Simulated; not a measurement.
Geometry relaxation, with input and output: Cu$_{12}$C (part 1 of 2)

- system: Cu$_{12}$C (slab, 13 atoms in the cell)
- method: DFT LDA, scalar-relativistic, plane waves, PAW, no spin polarisation

The structure derives from an entry of the Crystallography Open Database. The input holds or restrains some coordinates. Forces given for the steps count only the free coordinates. Figures and captions count atoms from 1; the log counts them from 0 in places.

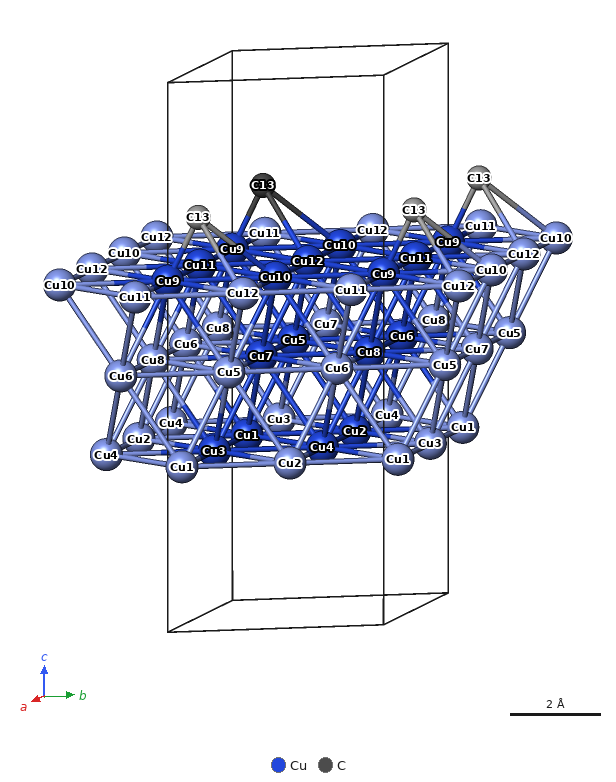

**Figure 1.** The starting structure (ball-and-stick view of the cell of the calculation, with the vacuum cut short, seen slightly off an axis; neighbours outside the cell are drawn fainter; atoms are numbered from 1 in the order of the input). An atom can appear more than once, as a periodic image.

The input:
```yaml
crystal:
  lattice:
    - [4.9761055516, 0.0, 0.0]
    - [-2.4880527758, 4.3094338196, 0.0]
    - [0.0, 0.0, 19.5024151607]
  atoms:
    - { symbol: Cu, position: [0.3333333333, 0.1666666667, 0.2051028022] }
    - { symbol: Cu, position: [0.3333333333, 0.6666666667, 0.2051028022] }
    - { symbol: Cu, position: [0.8333333333, 0.1666666667, 0.2051028022] }
    - { symbol: Cu, position: [0.8333333333, 0.6666666667, 0.2051028022] }
    - { symbol: Cu, position: [0.1666666667, 0.3333333333, 0.3077257135] }
    - { symbol: Cu, position: [0.1666666667, 0.8333333333, 0.3077257135] }
    - { symbol: Cu, position: [0.6666666667, 0.3333333333, 0.3077257135] }
    - { symbol: Cu, position: [0.6666666667, 0.8333333333, 0.3077257135] }
    - { symbol: Cu, position: [0.0, 0.0, 0.4103294435] }
    - { symbol: Cu, position: [0.0, 0.5, 0.4103294435] }
    - { symbol: Cu, position: [0.5, 0.0, 0.4103294435] }
    - { symbol: Cu, position: [0.5, 0.5, 0.4103294435] }
    - { symbol: C, position: [0.0833333333, 0.1666666667, 0.4862787722] }
basis:
  ecutwfc: 420
kpoints:
  mp_grid: { grid: [6, 6, 1] }
hamiltonian:
  xc: lda
scf:
  occupations: { method: gaussian, width: 0.1 }
output:
  forces: true
  eigenvalues: true
relax:
  adjacent_minimum: "off"
  f_tol: 0.025
  max_steps: 16
  constraints:
    - { sites: [0, 1, 2, 3, 4, 5, 6, 7, 8, 9, 10, 11] }
    - { sites: [12], fix: xy }
efield:
  axis: 3
  dipole_correction: true
  ramp_width: 0.04
```

Hardware: 4 threads of Arm Neoverse N1, 98 GiB of memory available, shared host.

Launched with:
```bash
dft run input.yaml --threads 4 --pin off --max-ram 12288MiB --backend cpu --events-out ev --progress --plain --runs-dir out
```

The program's output:
```
Engine: dft, aarch64-unknown-linux-gnu
Pseudopotentials: kind: paw
Pseudopotential: Cu, paw, valence charge 19, recommended cutoff 420 eV (normal), Cu.paw
Pseudopotential: C, paw, valence charge 4, recommended cutoff 420 eV (normal), C.paw
Functional definition: SPW92
  exchange = slater_x
  correlation = pw_c
Crystal: 13 atoms, lattice volume = 418.214 Å³
Basis set: ecut = 420 eV, 8195 PW (Γ)
Bands: 140, of which v1, the nominal top of the filled ones, is band 116 counted from 1 (115 counted from 0)
Symmetry: 2 space group operations
Space group: Cm (ITA 8), of the structure as read, at distance tolerance 7.5e-5 Å
k-points: 13 of 36 (time reversal used)
Non-local potential: Cu, projectors of the file, l = 0: 3, l = 1: 2, l = 2: 3, l = 3: 1
Non-local potential: C, projectors of the file, l = 0: 2, l = 1: 2, l = 2: 1
PAW form: soft (Blöchl's): semilocal exchange-correlation on the pseudo side does not see the compensation charge
PAW frozen core: Cu, regenerated for the run's functional, and the local potential with it (the file was generated under x = pbe(κ = 0.804, μ = 0.2195149727645171), c = pbe(β = 0.06672455060314922))
PAW frozen core: C, regenerated for the run's functional, and the local potential with it (the file was generated under x = pbe(κ = 0.804, μ = 0.2195149727645171), c = pbe(β = 0.06672455060314922))
PAW one-centre angular grid: Cu, 590 points (default); XC on 64 Gauss nodes
PAW one-centre angular grid: C, 110 points (default); XC on 64 Gauss nodes
Initial density: superposition of atomic densities (neutral atoms: chi_scale 0, normalization atom), corrected by the library's trained network
Initial wavefunctions: pseudopotential atomic-orbital guess
Functional: x = slater, c = lda
SCF iter   1: F=—  HF=-78902.385918 eV  |F-HF|=—  |Δ(HF+E_count)|=         —  Δρ=1.32e-2  dr2=1.76e0  ethr=1.77e-3  p=-0.176 e·Å  D=-7.62e-2 V/Å  ΔV_dip=1.49 eV  dr2_dipole=6.81e-1  V_vac-E_F(+/−)=6.24/4.75 eV  ⟨swp⟩=8.1  Hψ=8387  notcnv=0  defer=98
efield: sawtooth ramp at fractional position 0.8257 (placed from the atoms, in the widest stretch of the axis that holds none; the zero of the levels goes with the place), width 0.0400; the density the first Hamiltonian is built on has a dipole p = -0.176 e·Å; the dipole correction subtracts the counter field D = -7.62e-2 V/Å, which shifts the + side's vacuum level by +1.49 eV against the − side's; the planar-averaged density in the ramp window peaks in size at 7.2e-5 e/Å³
preconditioner: auto → LDOS  [insulator: Δε(μ)=0.265 eV  Ē_g=8.624 eV  σ=0.100 eV  W_gap=0.83  n_scr=92 (ndim 8)  ℏωp=21.2 eV  f_vac=0.611  D(μ)=1.50/eV (n_scr^D=4)  ε∞_Penn≈7.0  β→1.0]
SCF iter   2: F=—  HF=-78903.293435 eV  |F-HF|=—  |Δ(HF+E_count)|=   9.08e-1  Δρ=3.61e-2  dr2=8.33e0  ethr=7.58e-4  p=0.030 e·Å  D=1.29e-2 V/Å  ΔV_dip=-0.25 eV  dr2_dipole=2.90e0  V_vac-E_F(+/−)=5.81/6.06 eV  ⟨swp⟩=3.0  Hψ=3645  notcnv=0  defer=198  recentre
SCF iter   3: F=—  HF=-78902.252335 eV  |F-HF|=—  |Δ(HF+E_count)|=    1.04e0  Δρ=7.51e-3  dr2=1.33e-1  ethr=7.58e-4  p=-0.120 e·Å  D=-5.17e-2 V/Å  ΔV_dip=1.01 eV  dr2_dipole=2.22e-4  V_vac-E_F(+/−)=6.08/5.07 eV  ⟨swp⟩=2.8  Hψ=3457  notcnv=0  defer=198
SCF iter   4: F=—  HF=-78902.220194 eV  |F-HF|=—  |Δ(HF+E_count)|=   3.21e-2  Δρ=1.51e-3  dr2=1.80e-2  ethr=5.74e-5  p=-0.118 e·Å  D=-5.12e-2 V/Å  ΔV_dip=1.00 eV  dr2_dipole=4.70e-3  V_vac-E_F(+/−)=6.10/5.10 eV  ⟨swp⟩=3.2  Hψ=3672  notcnv=0  defer=200
SCF iter   5: F=—  HF=-78902.220299 eV  |F-HF|=—  |Δ(HF+E_count)|=   1.05e-4  Δρ=7.49e-4  dr2=1.91e-3  ethr=7.75e-6  p=-0.119 e·Å  D=-5.17e-2 V/Å  ΔV_dip=1.01 eV  dr2_dipole=2.53e-5  V_vac-E_F(+/−)=6.10/5.09 eV  ⟨swp⟩=2.0  Hψ=2469  notcnv=0  defer=200
SCF iter   6: F=—  HF=-78902.220022 eV  |F-HF|=—  |Δ(HF+E_count)|=   2.77e-4  Δρ=3.91e-4  dr2=4.85e-4  ethr=8.24e-7  p=-0.119 e·Å  D=-5.16e-2 V/Å  ΔV_dip=1.01 eV  dr2_dipole=2.86e-5  V_vac-E_F(+/−)=6.10/5.10 eV  ⟨swp⟩=2.5  Hψ=3033  notcnv=0  defer=200
SCF iter   7: F=—  HF=-78902.220020 eV  |F-HF|=—  |Δ(HF+E_count)|=   1.95e-6  Δρ=1.39e-4  dr2=6.25e-5  ethr=2.09e-7  p=-0.120 e·Å  D=-5.19e-2 V/Å  ΔV_dip=1.01 eV  dr2_dipole=1.49e-6  V_vac-E_F(+/−)=6.11/5.10 eV  ⟨swp⟩=2.5  Hψ=2459  notcnv=0  defer=200
SCF iter   8: F=-78902.220031 eV  HF=-78902.220031 eV  |F-HF|=3.47e-7  |Δ(HF+E_count)|=   1.09e-5  Δρ=5.94e-5  dr2=9.27e-6  ethr=6.73e-9  p=-0.121 e·Å  D=-5.22e-2 V/Å  ΔV_dip=1.02 eV  dr2_dipole=1.49e-7  V_vac-E_F(+/−)=6.11/5.09 eV  ⟨swp⟩=17.2  Hψ=10560  notcnv=0
SCF 1 converged in 8 iterations: F = -78902.220031 eV  dr2 = 9.27e-6
  greatest PAW one-centre occupation: 1.000 electrons in one spin orbital (limit 2), on the Cu atom at site 10 (counted from 0), in its partial waves of l = 0
relax step   1: F+E_penalty+E_count = -78902.22003110 eV  Δ(F+E_penalty+E_count) = +0.000e0 eV  max|allowed force component| = 5.319e-1 eV/Å  Δτ_max = 0.0000 Å  (8 SCF iters, dr2 threshold 1.56e-5 eV, accepted)
Initial density: handed on by an earlier stage of this run
Initial wavefunctions: those handed on with the density
iter 1 solved again at ethr=5.64e-7 eV; its pass at ethr=3.10e-3 eV (dr2=1.31e-3 eV) is discarded
SCF iter   1: F=—  HF=-78902.223790 eV  |F-HF|=—  |Δ(HF+E_count)|=         —  Δρ=4.72e-4  dr2=1.31e-3  ethr=5.64e-7  p=-0.121 e·Å  D=-5.22e-2 V/Å  ΔV_dip=1.02 eV  dr2_dipole=6.79e-5  V_vac-E_F(+/−)=6.11/5.10 eV  ⟨swp⟩=2.0  Hψ=5136  notcnv=0  defer=42
efield: sawtooth ramp at fractional position 0.8257 (handed on by an earlier solve), width 0.0400; the density the first Hamiltonian is built on has a dipole p = -0.121 e·Å; the dipole correction subtracts the counter field D = -5.22e-2 V/Å, which shifts the + side's vacuum level by +1.02 eV against the − side's; the planar-averaged density in the ramp window peaks in size at 7.6e-6 e/Å³
preconditioner: auto → LDOS  [insulator: Δε(μ)=0.222 eV  Ē_g=8.700 eV  σ=0.100 eV  W_gap=0.80  n_scr=92 (ndim 8)  ℏωp=21.2 eV  f_vac=0.612  D(μ)=1.59/eV (n_scr^D=4)  ε∞_Penn≈6.9  β→1.0]
SCF iter   2: F=—  HF=-78902.223916 eV  |F-HF|=—  |Δ(HF+E_count)|=   1.25e-4  Δρ=7.20e-4  dr2=2.66e-3  ethr=5.64e-7  p=-0.121 e·Å  D=-5.25e-2 V/Å  ΔV_dip=1.02 eV  dr2_dipole=1.53e-4  V_vac-E_F(+/−)=6.12/5.09 eV  ⟨swp⟩=2.8  Hψ=3221  notcnv=0  defer=42
SCF iter   3: F=—  HF=-78902.223635 eV  |F-HF|=—  |Δ(HF+E_count)|=   2.81e-4  Δρ=1.29e-4  dr2=1.85e-4  ethr=5.64e-7  p=-0.122 e·Å  D=-5.27e-2 V/Å  ΔV_dip=1.03 eV  dr2_dipole=2.32e-5  V_vac-E_F(+/−)=6.12/5.09 eV  ⟨swp⟩=2.0  Hψ=2969  notcnv=0  defer=42
SCF iter   4: F=—  HF=-78902.223631 eV  |F-HF|=—  |Δ(HF+E_count)|=   4.08e-6  Δρ=8.68e-5  dr2=3.56e-5  ethr=7.98e-8  p=-0.122 e·Å  D=-5.27e-2 V/Å  ΔV_dip=1.03 eV  dr2_dipole=3.14e-6  V_vac-E_F(+/−)=6.12/5.09 eV  ⟨swp⟩=2.1  Hψ=2505  notcnv=0  defer=42
SCF iter   5: F=-78902.223627 eV  HF=-78902.223630 eV  |F-HF|=2.96e-6  |Δ(HF+E_count)|=   5.93e-7  Δρ=3.62e-5  dr2=3.68e-6  ethr=7.62e-9  p=-0.122 e·Å  D=-5.28e-2 V/Å  ΔV_dip=1.03 eV  dr2_dipole=1.51e-8  V_vac-E_F(+/−)=6.12/5.09 eV  ⟨swp⟩=11.6  Hψ=7918  notcnv=0
SCF 2 converged in 5 iterations: F = -78902.223627 eV  dr2 = 3.68e-6
relax step   2: F+E_penalty+E_count = -78902.22362717 eV  Δ(F+E_penalty+E_count) = -3.596e-3 eV  max|allowed force component| = 3.271e-1 eV/Å  Δτ_max = 0.0084 Å  (5 SCF iters, dr2 threshold 1.77e-5 eV, accepted)
SCF iter   1: F=—  HF=-78902.226444 eV  |F-HF|=—  |Δ(HF+E_count)|=         —  Δρ=7.80e-4  dr2=3.53e-3  ethr=1.48e-5  p=-0.122 e·Å  D=-5.28e-2 V/Å  ΔV_dip=1.03 eV  dr2_dipole=2.31e-4  V_vac-E_F(+/−)=6.12/5.09 eV  ⟨swp⟩=2.1  Hψ=3162  notcnv=0  defer=100
efield: sawtooth ramp at fractional position 0.8257 (handed on by an earlier solve), width 0.0400; the density the first Hamiltonian is built on has a dipole p = -0.122 e·Å; the dipole correction subtracts the counter field D = -5.28e-2 V/Å, which shifts the + side's vacuum level by +1.03 eV against the − side's; the planar-averaged density in the ramp window peaks in size at 7.2e-6 e/Å³
preconditioner: auto → LDOS  [insulator: Δε(μ)=0.219 eV  Ē_g=8.693 eV  σ=0.100 eV  W_gap=0.80  n_scr=92 (ndim 8)  ℏωp=21.2 eV  f_vac=0.611  D(μ)=1.61/eV (n_scr^D=4)  ε∞_Penn≈6.9  β→1.0]
SCF iter   2: F=—  HF=-78902.226683 eV  |F-HF|=—  |Δ(HF+E_count)|=   2.39e-4  Δρ=1.16e-3  dr2=7.24e-3  ethr=1.52e-6  p=-0.123 e·Å  D=-5.31e-2 V/Å  ΔV_dip=1.03 eV  dr2_dipole=5.81e-4  V_vac-E_F(+/−)=6.13/5.09 eV  ⟨swp⟩=2.5  Hψ=3614  notcnv=0  defer=119
SCF iter   3: F=—  HF=-78902.225946 eV  |F-HF|=—  |Δ(HF+E_count)|=   7.37e-4  Δρ=1.77e-4  dr2=4.08e-4  ethr=1.52e-6  p=-0.123 e·Å  D=-5.33e-2 V/Å  ΔV_dip=1.04 eV  dr2_dipole=5.97e-5  V_vac-E_F(+/−)=6.13/5.09 eV  ⟨swp⟩=2.0  Hψ=2970  notcnv=0  defer=119
SCF iter   4: F=—  HF=-78902.225926 eV  |F-HF|=—  |Δ(HF+E_count)|=   1.99e-5  Δρ=1.34e-4  dr2=7.26e-5  ethr=1.76e-7  p=-0.124 e·Å  D=-5.35e-2 V/Å  ΔV_dip=1.04 eV  dr2_dipole=6.20e-6  V_vac-E_F(+/−)=6.14/5.09 eV  ⟨swp⟩=2.2  Hψ=2517  notcnv=0  defer=119
SCF iter   5: F=—  HF=-78902.225925 eV  |F-HF|=—  |Δ(HF+E_count)|=   1.72e-6  Δρ=5.96e-5  dr2=9.60e-6  ethr=3.13e-8  p=-0.124 e·Å  D=-5.35e-2 V/Å  ΔV_dip=1.04 eV  dr2_dipole=1.66e-7  V_vac-E_F(+/−)=6.14/5.09 eV  ⟨swp⟩=1.5  Hψ=1650  notcnv=0  defer=119
SCF iter   6: F=-78902.225925 eV  HF=-78902.225926 eV  |F-HF|=2.59e-7  |Δ(HF+E_count)|=   1.01e-6  Δρ=1.04e-5  dr2=5.56e-7  ethr=2.88e-9  p=-0.124 e·Å  D=-5.35e-2 V/Å  ΔV_dip=1.04 eV  dr2_dipole=2.75e-8  V_vac-E_F(+/−)=6.14/5.09 eV  ⟨swp⟩=12.4  Hψ=8216  notcnv=0
SCF 3 converged in 6 iterations: F = -78902.225925 eV  dr2 = 5.56e-7
relax step   3: F+E_penalty+E_count = -78902.22592529 eV  Δ(F+E_penalty+E_count) = -2.298e-3 eV  max|allowed force component| = 1.372e-2 eV/Å  Δτ_max = 0.0135 Å  (6 SCF iters, dr2 threshold 6.69e-6 eV, accepted)
iter 1 solved again at ethr=2.40e-10 eV; its pass at ethr=3.10e-3 eV (dr2=5.57e-7 eV) is discarded
SCF iter   1: F=—  HF=-78902.225926 eV  |F-HF|=—  |Δ(HF+E_count)|=         —  Δρ=1.04e-5  dr2=5.57e-7  ethr=2.40e-10  p=-0.124 e·Å  D=-5.35e-2 V/Å  ΔV_dip=1.04 eV  dr2_dipole=2.74e-8  V_vac-E_F(+/−)=6.14/5.09 eV  ⟨swp⟩=1.0  Hψ=4290  notcnv=0
efield: sawtooth ramp at fractional position 0.8257 (handed on by an earlier solve), width 0.0400; the density the first Hamiltonian is built on has a dipole p = -0.124 e·Å; the dipole correction subtracts the counter field D = -5.35e-2 V/Å, which shifts the + side's vacuum level by +1.04 eV against the − side's; the planar-averaged density in the ramp window peaks in size at 7.2e-6 e/Å³
preconditioner: auto → LDOS  [insulator: Δε(μ)=0.215 eV  Ē_g=8.692 eV  σ=0.100 eV  W_gap=0.80  n_scr=92 (ndim 8)  ℏωp=21.2 eV  f_vac=0.611  D(μ)=1.64/eV (n_scr^D=4)  ε∞_Penn≈6.9  β→1.0]
SCF iter   2: F=—  HF=-78902.225926 eV  |F-HF|=—  |Δ(HF+E_count)|=   7.33e-7  Δρ=3.05e-5  dr2=3.27e-6  ethr=2.40e-10  p=-0.124 e·Å  D=-5.35e-2 V/Å  ΔV_dip=1.04 eV  dr2_dipole=2.18e-7  V_vac-E_F(+/−)=6.14/5.09 eV  ⟨swp⟩=2.0  Hψ=3142  notcnv=0  recentre
SCF iter   3: F=—  HF=-78902.225926 eV  |F-HF|=—  |Δ(HF+E_count)|=   5.41e-7  Δρ=7.15e-6  dr2=1.56e-7  ethr=2.40e-10  p=-0.124 e·Å  D=-5.35e-2 V/Å  ΔV_dip=1.04 eV  dr2_dipole=2.47e-10  V_vac-E_F(+/−)=6.14/5.09 eV  ⟨swp⟩=2.0  Hψ=3139  notcnv=0
SCF iter   4: F=-78902.225926 eV  HF=-78902.225926 eV  |F-HF|=2.76e-8  |Δ(HF+E_count)|=   6.02e-9  Δρ=2.14e-6  dr2=3.06e-8  ethr=4.31e-11  p=-0.124 e·Å  D=-5.35e-2 V/Å  ΔV_dip=1.04 eV  dr2_dipole=2.47e-9  V_vac-E_F(+/−)=6.14/5.09 eV  ⟨swp⟩=7.0  Hψ=7388  notcnv=0
SCF 4 converged in 4 iterations: F = -78902.225926 eV  dr2 = 3.06e-8
relax step   4: F+E_penalty+E_count = -78902.22592571 eV  Δ(F+E_penalty+E_count) = -4.171e-7 eV  max|allowed force component| = 1.400e-2 eV/Å  Δτ_max = 0.0000 Å  (4 SCF iters, accepted)
```

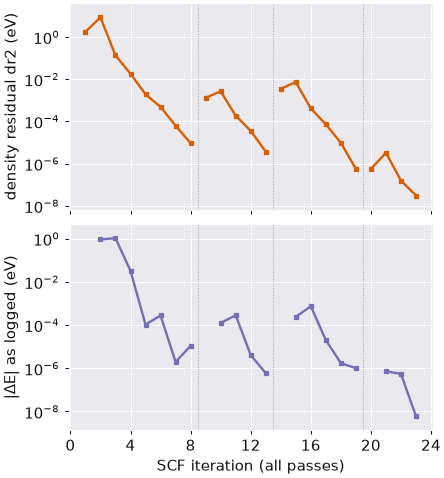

**Figure 2.** Convergence of the self-consistent field: density residual dr2 and size of the energy change against the SCF iteration. The dotted lines part the SCF passes of the relaxation: geometry steps, rejected trials and re-solves on a re-selected basis. The passes take 8, 5, 6 and 4 iterations.

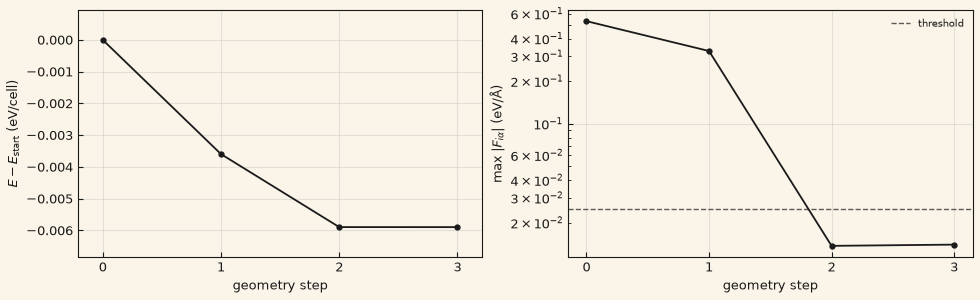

**Figure 3.** Progress of the restrained relaxation, step by step (the first geometry is step 0 here and step 1 in the log).

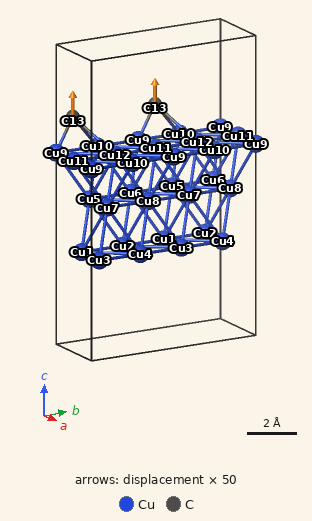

**Figure 4.** The starting structure with the displacements as orange arrows, magnified 50 times (ball-and-stick view of the 1 × 2 repeat of the cell, with the vacuum cut short, seen slightly off an axis). The atom that moves furthest is C13 (0.022 Å). Cu stays in place. The cell stays as it was. Distances before and after: Cu9–C13 1.646 → 1.666 Å, Cu10–C13 2.409 → 2.423 Å. Over 3 geometry steps the energy falls by 5.9 meV per cell of the calculation. Largest force component: 0.53 eV/Å at the start, 0.014 eV/Å at the end. (Atoms are counted from 1 in the order of the input.)

```
SCF converged after 4 iterations
Free energy (F): -78902.225926 eV
Harris-Foulkes:  -78902.225926 eV  (|F-HF|=2.76e-8)
Internal energy: -78902.217717 eV  (E = F + TS)
E sigma→0 (E₀):  -78902.221822 eV
Entropy (-TS):   -0.008208 eV (-0.631 meV/atom)
Fermi energy:    2.135649 eV
Dipole field:    D = -0.053481 V/Å  (p = -0.123606 e·Å, saw-weighted, corrected)
Work function:   Φ+ = 6.1361 eV   Φ− = 5.0930 eV
Levels:          The Fermi level and band energies are counted from a zero that moves with the ramp; work functions are not
--- Per-component energies (eV) ---
  E_band       = -7668.089847
  E_kinetic    = 3688.977008
  E_local      = -405684.470375  (includes V_loc(G=0)·N_el)
  E_nonlocal   = 4757.047041
  E_hartree    = 198221.395597
  E_xc         = -1114.088858
  E_vxc        = -1442.295473  (∫ρ·V_xc dr)
  E_paw        = -19204.788491  (= ΣΔE_a)
  E_vpaw       = -5421.737630  (= ΣTr[D̂ρ^β])
  E_aug_tail   = 0.002871  (compensation charges beyond the density's cutoff)
  E_efield     = 0.003305  (sawtooth field / dipole correction)
  E_vefield    = -8.432064  (∫n·V_field dr)
  E_ewald      = 140428.245430
  E_core_change = 5.458753  (= ΣΔE_core)
  E_smearing   = -0.008208  (= −TS)
  E_closure    = 0.000000  (closes the sum)
  Σ components = -78902.225926   (vs F -78902.225926, Δ=0.00e0)
```

Run time: the LDA relaxation behind this (13 atoms in its input) took 2.4 min of wall time on 4 threads of Arm Neoverse N1. The machine was shared, so the time is rough. The program was a development build.
